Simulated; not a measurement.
# HfO2 (P2_1/c): the host for defect calculations

Aim: the runs on the perfect crystal HfO2 (P2_1/c) that a defect calculation needs first.

Main program and level: unnamed code; plane-wave PAW DFT, r2SCAN; relaxation of the host's cell and atoms; PAW set soft_1, in the first sound run; inputs show where later runs differ.

## (1) The starting structure

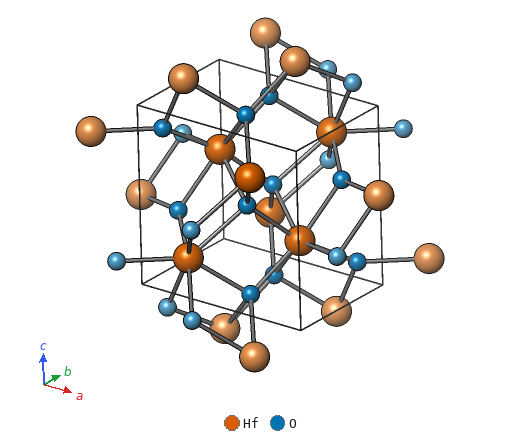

Start, viewed slightly off an axis; hafnium orange, oxygen blue. Some periodic images of atoms are drawn too.

## (2) Host cell relaxation

Lattice and positions are set free, within the symmetry that the program keeps.

cell/input.yaml

```yaml
crystal:
  lattice:
    - [5.094175, 0.0, 0.0]
    - [0.0, 5.1506447, 0.0]
    - [-0.876169, 0.0, 5.2029535]
  atoms:
    - { symbol: Hf, position: [0.27613578, 0.45806468, 0.70790733] }
    - { symbol: Hf, position: [0.72386422, 0.95806468, 0.79209267] }
    - { symbol: Hf, position: [0.72386422, 0.54193532, 0.29209267] }
    - { symbol: Hf, position: [0.27613578, 0.04193532, 0.20790733] }
    - { symbol: O, position: [0.44799782, 0.74252595, 0.97857799] }
    - { symbol: O, position: [0.55200218, 0.24252595, 0.52142201] }
    - { symbol: O, position: [0.55200218, 0.25747405, 0.02142201] }
    - { symbol: O, position: [0.44799782, 0.75747405, 0.47857799] }
    - { symbol: O, position: [0.06836078, 0.33075888, 0.34625278] }
    - { symbol: O, position: [0.93163922, 0.83075888, 0.15374722] }
    - { symbol: O, position: [0.93163922, 0.66924112, 0.65374722] }
    - { symbol: O, position: [0.06836078, 0.16924112, 0.84625278] }
basis:
  ecutwfc: 500
  xc_grid: 2
hamiltonian:
  xc: r2scan
  pseudopotentials: { kind: paw, paw: { folder: soft_1 } }
kpoints:
  mp_grid: { grid: [6, 6, 6] }
scf:
  occupations: { method: fixed }
  max_iter: 100
relax:
  f_tol: 0.005
  max_steps: 60
  cell: {}
output:
  forces: true
  stress: true
checkpoint:
  write: "../cell.run"
  compress: false
  write_wavefunctions: false
  write_every: 100000
```

Started as:

```bash
> dft run input.yaml --threads 32 --pin off --max-ram 56524MiB --backend cuda --events-out ev --progress --plain --runs-dir out --max-vram 78GiB
```

Numbers of over 12 decimals in the logs are rounded to 6 here.

The log of the run:

```text
Engine: dft, aarch64-unknown-linux-gnu
[...]
Pseudopotential: Hf, paw, valence charge 26, recommended cutoff 500 eV (meta_gga), soft_1/Hf.paw
Pseudopotential: O, paw, valence charge 6, recommended cutoff 500 eV (meta_gga), soft_1/O.paw
Functional definition: r2SCAN
[...]
Crystal: 12 atoms, lattice volume = 136.517 Å³
Basis set: ecut = 500 eV, 3489 PW (Γ), exchange–correlation on 80×80×80 points (8 copies of the dense FFT grid, shifted against one another)
Bands: 92, of which v1, the nominal top of the filled ones, is band 76 counted from 1 (75 counted from 0)
[...]
Space group: P21/c (ITA 14), of the structure as read, at distance tolerance 5.1e-5 Å
k-points: 80 of 216
[...]
relax step   1: F+E_penalty+E_count = -67508.61004110 eV  Δ(F+E_penalty+E_count) = +0.000e0 eV  max|allowed force component| = 8.328e-2 eV/Å  Δτ_max = 0.0000 Å  P = +3.856 GPa  Ω = 136.517 Å³  (11 SCF [...]
[...]
Crystal: 12 atoms, lattice volume = 138.987 Å³
Basis set: ecut = 500 eV, 3559 PW (Γ), exchange–correlation on 80×80×80 points (8 copies of the dense FFT grid, shifted against one another)
[...]
SCF iter   2: F=—  HF=-67508.632795 eV  |F-HF|=—  |Δ(HF+E_count)|=   3.07e-2  Δρ=1.44e-3  dr2=3.28e-3  dr2_τ=1.05e-4  ethr=5.69e-6  ⟨swp⟩=2.9  Hψ=12931  notcnv=0  defer=1120
[...]
SCF iter   7: F=-67508.631642 eV  HF=-67508.631642 eV  |F-HF|=3.00e-7  |Δ(HF+E_count)|=   8.98e-7  Δρ=2.46e-5  dr2=7.84e-7  dr2_τ=1.10e-7  ethr=7.89e-10  ⟨swp⟩=4.0  Hψ=29455  notcnv=0
SCF 2 converged in 7 iterations: F = -67508.631642 eV  dr2 = 7.84e-7
[...]
relax step   7: F+E_penalty+E_count = -67508.63475212 eV  Δ(F+E_penalty+E_count) = -1.167e-3 eV  max|allowed force component| = 1.858e-3 eV/Å  Δτ_max = 0.0000 Å  P = -0.010 GPa  Ω = 138.457 Å³  stress [...]
[...]
--- Relaxed structure (6 steps of the walk, 6 accepted, 1 SCFs on fresh bases) ---
[...]
```

It took 7.9 s on 1 × NVIDIA GB200 with 32 threads of Arm Neoverse V2, shared host; peak memory 1 GiB.

Relaxation path:

```csv
step,energy less that of the first step (eV),largest force component (eV/Å),pressure (GPa),volume (Å³)
1,0.0000,0.0833,3.86,136.52
2,-0.0216,0.0283,-0.76,138.99
3,-0.0230,0.0221,-0.06,138.56
4,-0.0232,0.0074,0.05,138.51
5,-0.0234,0.0062,0.03,138.50
6,-0.0235,0.0018,0.00,138.46
7,-0.0247,0.0019,-0.01,138.46
```

The log counts 1 steps on a newly chosen plane-wave basis, not all of them marked here; energy and pressure can jump at such steps.

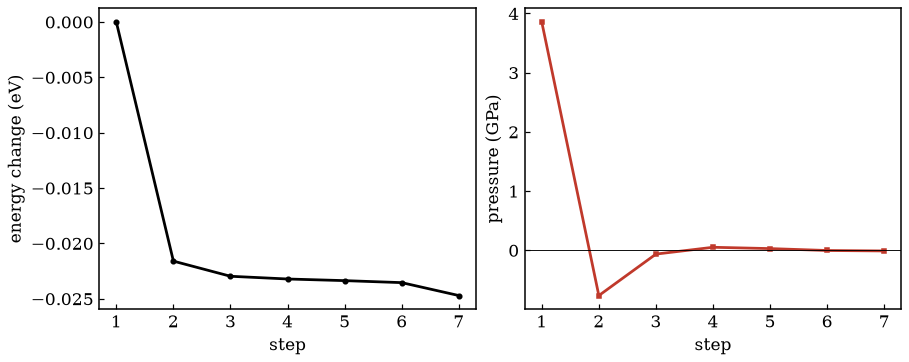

Energy and pressure along the relaxation.

```csv
cell as run,before,after,change
a (Å),5.094,5.115,+0.4 %
b (Å),5.151,5.181,+0.6 %
c (Å),5.276,5.297,+0.4 %
β (°),99.56,99.46,-0.1 %
volume (Å³/atom),11.38,11.54,+1.4 %
```

The atoms that moved most (Å, as changes of fractional coordinates times the final cell):

```csv
atom,dx,dy,dz,length
O11,-0.010,-0.014,0.010,0.020
O9,0.010,0.014,-0.010,0.020
O12,0.010,-0.014,-0.010,0.020
O10,-0.010,0.014,0.010,0.020
```

Numbers from this step:

```
pressure : -0.01023 GPa
```

The relaxation ends with a largest force component of 0.0019 eV/Å and a pressure of -0.01 GPa.

## (3) Dielectric tensors of the host

The response to a uniform electric field gives the electronic dielectric tensor.

This step: plane-wave PAW DFPT, PBEsol; dielectric tensors, Born charges and zone-centre modes of the host; PAW set soft_1.

eps/input.yaml

```yaml
crystal:
  lattice:
    - [5.1147252449, 0.0, 0.0043909604]
    - [0.0, 5.1813143374, 0.0]
    - [-0.8752188019, 0.0, 5.2238375711]
  atoms:
    - { symbol: Hf, position: [0.2761773384, 0.4581728403, 0.7082614185] }
    - { symbol: Hf, position: [0.7238226616, 0.9581728403, 0.7917385815] }
    - { symbol: Hf, position: [0.7238226616, 0.5418271597, 0.2917385815] }
    - { symbol: Hf, position: [0.2761773384, 0.0418271597, 0.2082614185] }
    - { symbol: O, position: [0.4479969725, 0.7423715742, 0.9784219222] }
    - { symbol: O, position: [0.5520030275, 0.2423715742, 0.5215780778] }
    - { symbol: O, position: [0.5520030275, 0.2576284258, 0.0215780778] }
    - { symbol: O, position: [0.4479969725, 0.7576284258, 0.4784219222] }
    - { symbol: O, position: [0.0699426689, 0.3334753591, 0.3442632163] }
    - { symbol: O, position: [0.9300573311, 0.8334753591, 0.1557367837] }
    - { symbol: O, position: [0.9300573311, 0.6665246409, 0.6557367837] }
    - { symbol: O, position: [0.0699426689, 0.1665246409, 0.8442632163] }
basis:
  ecutwfc: 420
hamiltonian:
  xc: pbesol
  pseudopotentials: { kind: paw, paw: { folder: soft_1 }, xc_functional: pbe }
kpoints:
  mp_grid: { grid: [5, 5, 5] }
scf:
  occupations: { method: fixed }
  max_iter: 100
phonons:
  method: dfpt
  dielectric: true
  rigid_motions: translations
```

The log of the run:

```text
[...]
Crystal: 12 atoms, lattice volume = 138.457 Å³
Basis set: ecut = 420 eV, 2703 PW (Γ), exchange–correlation on 72×72×72 points (8 copies of the dense FFT grid, shifted against one another)
Bands: 92, of which v1, the nominal top of the filled ones, is band 76 counted from 1 (75 counted from 0)
[...]
k-points: 63 of 125 (irreducible under 1 space group operation, time reversal used)
[...]
SCF iter   1: F=—  HF=-66907.247310 eV  |F-HF|=—  |Δ(HF+E_count)|=         —  Δρ=9.31e-2  dr2=9.73e0  ethr=3.10e-3  ⟨swp⟩=4.0  Hψ=16602  notcnv=0  defer=739
[...]
SCF iter   2: F=—  HF=-66905.007605 eV  |F-HF|=—  |Δ(HF+E_count)|=    2.24e0  Δρ=4.13e-2  dr2=2.20e0  ethr=3.10e-3  ⟨swp⟩=2.0  Hψ=11534  notcnv=0  defer=739
[...]
SCF iter  14: F=-66904.251193 eV  HF=-66904.251193 eV  |F-HF|=1.46e-11  |Δ(HF+E_count)|=  2.91e-11  Δρ=1.45e-7  dr2=2.06e-11  ethr=1.00e-12  ⟨swp⟩=14.7  Hψ=42076  notcnv=0
SCF 1 converged in 14 iterations: F = -66904.251193 eV  dr2 = 2.06e-11
[...]
SCF 1 converged in 5 iterations: F = -66903.964366 eV  dr2 = 8.75e-8
[...]
SCF converged after 14 iterations
[...]
```

Run time: 22 s. Hardware: 1 × NVIDIA GB200 with 32 threads; peak memory 4.3 GiB; 3.8 min of CPU time.

In the SCF lines HF is the Harris–Foulkes energy and dr2 the Hartree energy of the density residual, in eV; the loop may stop once dr2 is under the threshold and the program's other checks hold. Hψ counts applications of the Hamiltonian.

Electronic dielectric tensor:

```
5.04 0.00 0.14
0.00 5.06 0.00
0.14 0.00 4.74
```

Static dielectric tensor:

```
21.35  0.00  1.58
 0.00 19.46  0.00
 1.58  0.00 15.71
```

The principal values of the electronic dielectric tensor are 4.68, 5.06 and 5.09. The principal values of the static dielectric tensor are 15.30, 19.46 and 21.76.

## (4) Primitive cell on a dense mesh

A dense mesh gives the host's converged energy, against which the supercell's sampling is tested.

This step: plane-wave PAW DFT, r2SCAN; single point of the host's primitive cell on a dense mesh; PAW set soft_1.

dense/input.yaml, as its differences from eps/input.yaml of step 3:

```diff
@@ -19,14 +19,11 @@
 basis:
-  ecutwfc: 420
+  ecutwfc: 500
+  xc_grid: 2
 hamiltonian:
-  xc: pbesol
-  pseudopotentials: { kind: paw, paw: { folder: soft_1 }, xc_functional: pbe }
+  xc: r2scan
+  pseudopotentials: { kind: paw, paw: { folder: soft_1 } }
 kpoints:
-  mp_grid: { grid: [5, 5, 5] }
+  mp_grid: { grid: [6, 6, 6] }
 scf:
-  occupations: { method: fixed }
-  max_iter: 100
-phonons:
-  method: dfpt
-  dielectric: true
-  rigid_motions: translations
+  occupations: { method: fermi_dirac, width: 0.01 }
+  max_iter: 80
```

The log of the run:

```text
[...]
Crystal: 12 atoms, lattice volume = 138.457 Å³
Basis set: ecut = 500 eV, 3535 PW (Γ), exchange–correlation on 80×80×80 points (8 copies of the dense FFT grid, shifted against one another)
Bands: 88, of which v1, the nominal top of the filled ones, is band 76 counted from 1 (75 counted from 0)
[...]
k-points: 80 of 216
[...]
SCF iter   2: F=—  HF=-67508.857997 eV  |F-HF|=—  |Δ(HF+E_count)|=   9.43e-1  Δρ=4.47e-2  dr2=2.39e0  dr2_τ=1.63e-1  ethr=3.10e-3  ⟨swp⟩=2.3  Hψ=14787  notcnv=0  defer=482
[...]
SCF iter  10: F=—  HF=-67508.634752 eV  |F-HF|=—  |Δ(HF+E_count)|=   2.31e-7  Δρ=1.08e-5  dr2=1.44e-7  dr2_τ=1.77e-8  ethr=3.95e-9  ⟨swp⟩=2.0  Hψ=11530  notcnv=0  defer=482
SCF iter  11: F=-67508.634752 eV  HF=-67508.634752 eV  |F-HF|=1.09e-9  |Δ(HF+E_count)|=   7.72e-8  Δρ=2.44e-6  dr2=7.72e-9  dr2_τ=2.63e-10  ethr=9.11e-11  ⟨swp⟩=3.0  Hψ=14066  notcnv=0
SCF 1 converged in 11 iterations: F = -67508.634752 eV  dr2 = 7.72e-9
[...]
SCF converged after 11 iterations
Free energy (F): -67508.634752 eV
[...]
Fermi energy:    14.892710 eV
[...]
```

It took 2.2 s on 1 × NVIDIA GB200 with 32 threads; peak memory 1 GiB; 5.9 s of CPU time.

## (5) Self-consistent run

This step: plane-wave PAW DFT, r2SCAN; single point of the defect-free supercell, a test of its k-points; PAW set soft_1.

System of this step: HfO2 (P2_1/c). The cell holds 96 atoms: 32 Hf and 64 O. Cell: a = 10.229 Å, b = 10.363 Å, c = 10.593 Å, α = 90.0°, β = 99.5°, γ = 90.0°.

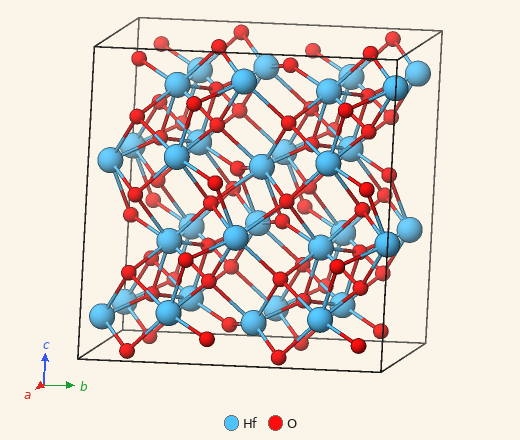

The cell of this step (hafnium blue, oxygen red).

pristine.sampling/input.yaml

```yaml
crystal:
  lattice:
    - [10.2294504898, 0.0, 0.0087819208]
    - [0.0, 10.3626286749, 0.0]
    - [-1.7504376039, 0.0, 10.4476751421]
  atoms:
    - { symbol: Hf, position: [0.1380886692, 0.2290864202, 0.3541307092] }
    - { symbol: Hf, position: [0.3619113308, 0.4790864202, 0.3958692908] }
    - { symbol: Hf, position: [0.3619113308, 0.2709135798, 0.1458692908] }
    - { symbol: Hf, position: [0.1380886692, 0.0209135798, 0.1041307092] }
    - { symbol: O, position: [0.2239984862, 0.3711857871, 0.4892109611] }
    - { symbol: O, position: [0.2760015138, 0.1211857871, 0.2607890389] }
    - { symbol: O, position: [0.2760015138, 0.1288142129, 0.0107890389] }
    - { symbol: O, position: [0.2239984862, 0.3788142129, 0.2392109611] }
    - { symbol: O, position: [0.0349713344, 0.1667376796, 0.1721316082] }
    - { symbol: O, position: [0.4650286656, 0.4167376796, 0.0778683918] }
    - { symbol: O, position: [0.4650286656, 0.3332623204, 0.3278683918] }
    - { symbol: O, position: [0.0349713344, 0.0832623204, 0.4221316082] }
    - { symbol: Hf, position: [0.1380886692, 0.2290864202, 0.8541307092] }
    - { symbol: Hf, position: [0.3619113308, 0.4790864202, 0.8958692908] }
    - { symbol: Hf, position: [0.3619113308, 0.2709135798, 0.6458692908] }
    - { symbol: Hf, position: [0.1380886692, 0.0209135798, 0.6041307092] }
    - { symbol: O, position: [0.2239984862, 0.3711857871, 0.9892109611] }
    - { symbol: O, position: [0.2760015138, 0.1211857871, 0.7607890389] }
    - { symbol: O, position: [0.2760015138, 0.1288142129, 0.5107890389] }
    - { symbol: O, position: [0.2239984862, 0.3788142129, 0.7392109611] }
    - { symbol: O, position: [0.0349713344, 0.1667376796, 0.6721316081] }
    - { symbol: O, position: [0.4650286656, 0.4167376796, 0.5778683919] }
    - { symbol: O, position: [0.4650286656, 0.3332623204, 0.8278683919] }
    - { symbol: O, position: [0.0349713344, 0.0832623204, 0.9221316082] }
    - { symbol: Hf, position: [0.1380886692, 0.7290864202, 0.3541307092] }
    - { symbol: Hf, position: [0.3619113308, 0.9790864202, 0.3958692908] }
    - { symbol: Hf, position: [0.3619113308, 0.7709135798, 0.1458692908] }
    - { symbol: Hf, position: [0.1380886692, 0.5209135798, 0.1041307092] }
    - { symbol: O, position: [0.2239984862, 0.8711857871, 0.4892109611] }
    - { symbol: O, position: [0.2760015138, 0.6211857871, 0.2607890389] }
[... 60 atom lines left out ...]
    - { symbol: O, position: [0.7760015138, 0.6288142129, 0.5107890389] }
    - { symbol: O, position: [0.7239984862, 0.8788142129, 0.7392109611] }
    - { symbol: O, position: [0.5349713344, 0.6667376796, 0.6721316081] }
    - { symbol: O, position: [0.9650286656, 0.9167376796, 0.5778683919] }
    - { symbol: O, position: [0.9650286656, 0.8332623204, 0.8278683919] }
    - { symbol: O, position: [0.5349713344, 0.5832623204, 0.9221316082] }
basis:
  ecutwfc: 500
  xc_grid: 2
hamiltonian:
  xc: r2scan
  pseudopotentials: { kind: paw, paw: { folder: soft_1 } }
kpoints:
  mp_grid: { grid: [1, 1, 1], shift: [0.25, 0.25, 0.25] }
scf:
  occupations: { method: fermi_dirac, width: 0.01 }
  max_iter: 80
```

The log of the run:

```text
[...]
Crystal: 96 atoms, lattice volume = 1107.655 Å³
Basis set: ecut = 500 eV, 28081 PW (Γ), exchange–correlation on 150×160×160 points (8 copies of the dense FFT grid, shifted against one another)
Bands: 704, of which v1, the nominal top of the filled ones, is band 608 counted from 1 (607 counted from 0)
[...]
k-points: 1
[...]
SCF iter   2: F=—  HF=-540070.864401 eV  |F-HF|=—  |Δ(HF+E_count)|=    7.55e0  Δρ=4.47e-2  dr2=1.91e1  dr2_τ=1.31e0  ethr=3.10e-3  ⟨swp⟩=3.0  Hψ=1431  notcnv=0  defer=88
[...]
SCF iter  10: F=—  HF=-540069.086994 eV  |F-HF|=—  |Δ(HF+E_count)|=   2.42e-6  Δρ=1.16e-5  dr2=1.26e-6  dr2_τ=1.90e-7  ethr=3.87e-9  ⟨swp⟩=2.0  Hψ=1222  notcnv=0  defer=88
SCF iter  11: F=-540069.086995 eV  HF=-540069.086995 eV  |F-HF|=3.78e-7  |Δ(HF+E_count)|=   6.38e-7  Δρ=4.08e-6  dr2=1.41e-7  dr2_τ=2.02e-8  ethr=8.22e-11  ⟨swp⟩=3.0  Hψ=1732  notcnv=0
SCF 1 converged in 11 iterations: F = -540069.086995 eV  dr2 = 1.41e-7
[...]
SCF converged after 11 iterations
Free energy (F): -540069.086995 eV
[...]
Fermi energy:    14.934947 eV
[...]
```

Wall time 2.2 s (1 × NVIDIA GB200 with 32 threads); peak memory 1.5 GiB; 4.8 s of CPU time.

This step gave:

- energy over dense mesh: -9.35e-5 eV/atom

## (6) Defect free supercell relaxed from its symmetric sites

This cell, the one that will hold the defects, is built from the relaxed host. Its coarser k-points can move the atoms a little, so it is relaxed from the symmetric sites, as the reference for the test of stability.

This step: plane-wave PAW DFT, r2SCAN; relaxation of the defect-free supercell from its symmetric sites; PAW set soft_1.

pristine.symmetric/input.yaml, as its differences from pristine.sampling/input.yaml of step 5:

```diff
@@ -54 +54,12 @@
   max_iter: 80
+output:
+  forces: true
+relax:
+  f_tol: 0.01
+  max_steps: 60
+  escape_saddle: false
+checkpoint:
+  write: "../pristine.symmetric.run"
+  compress: false
+  write_wavefunctions: false
+  write_every: 100000
```

The log of the run:

```text
[...]
Crystal: 96 atoms, lattice volume = 1107.655 Å³
Basis set: ecut = 500 eV, 28081 PW (Γ), exchange–correlation on 150×160×160 points (8 copies of the dense FFT grid, shifted against one another)
Bands: 730, of which v1, the nominal top of the filled ones, is band 608 counted from 1 (607 counted from 0)
[...]
k-points: 1
[...]
SCF 1 converged in 10 iterations: F = -540069.086994 eV  dr2 = 1.15e-6
[...]
relax step   1: F+E_penalty+E_count = -540069.08699442 eV  Δ(F+E_penalty+E_count) = +0.000e0 eV  max|allowed force component| = 5.399e-3 eV/Å  Δτ_max = 0.0000 Å  (10 SCF iters, dr2 threshold 2.50e-6 e [...]
[...]
SCF iter   1: F=—  HF=-540069.086994 eV  |F-HF|=—  |Δ(HF+E_count)|=         —  Δρ=1.11e-5  dr2=1.16e-6  dr2_τ=1.88e-7  ethr=9.54e-11  ⟨swp⟩=1.0  Hψ=1652  notcnv=0  defer=89
automatic band count: iteration 1 solves 705 bands in place of 730: the levels show a gap, and the empty bands left out lie too high to hold charge; the band table lists the bands solved (type scf.n_e [...]
[...]
SCF 2 converged in 4 iterations: F = -540069.086995 eV  dr2 = 1.49e-8
relax step   2: F+E_penalty+E_count = -540069.08699476 eV  Δ(F+E_penalty+E_count) = -3.418e-7 eV  max|allowed force component| = 5.368e-3 eV/Å  Δτ_max = 0.0000 Å  (4 SCF iters, accepted)
[...]
SCF 3 converged in 2 iterations: F = -540069.086995 eV  dr2 = 8.28e-9
SCF converged after 2 iterations
[...]
```

The job ended after 3.8 s (1 × NVIDIA GB200 with 32 threads; peak memory 1.5 GiB).

No atom moved by 0.005 Å in the relaxation.

(Part 1 of 2 ends here.)

[Logs are printed without paths, hosts, clocks, repeated set-up lines and the standing remarks that a program may print on its own settings, such as how far it seeks lower states.]

[Hosts, paths, dates, database ids (printed as entryN), source tags and the programs' standing remarks are cut or masked in the printed files.]

[Runs of the host that timed out are not shown.]

[For some hosts the program warned that the k-mesh of the response run may be too coarse for force constants and the static dielectric constant; such warnings are not always shown.]
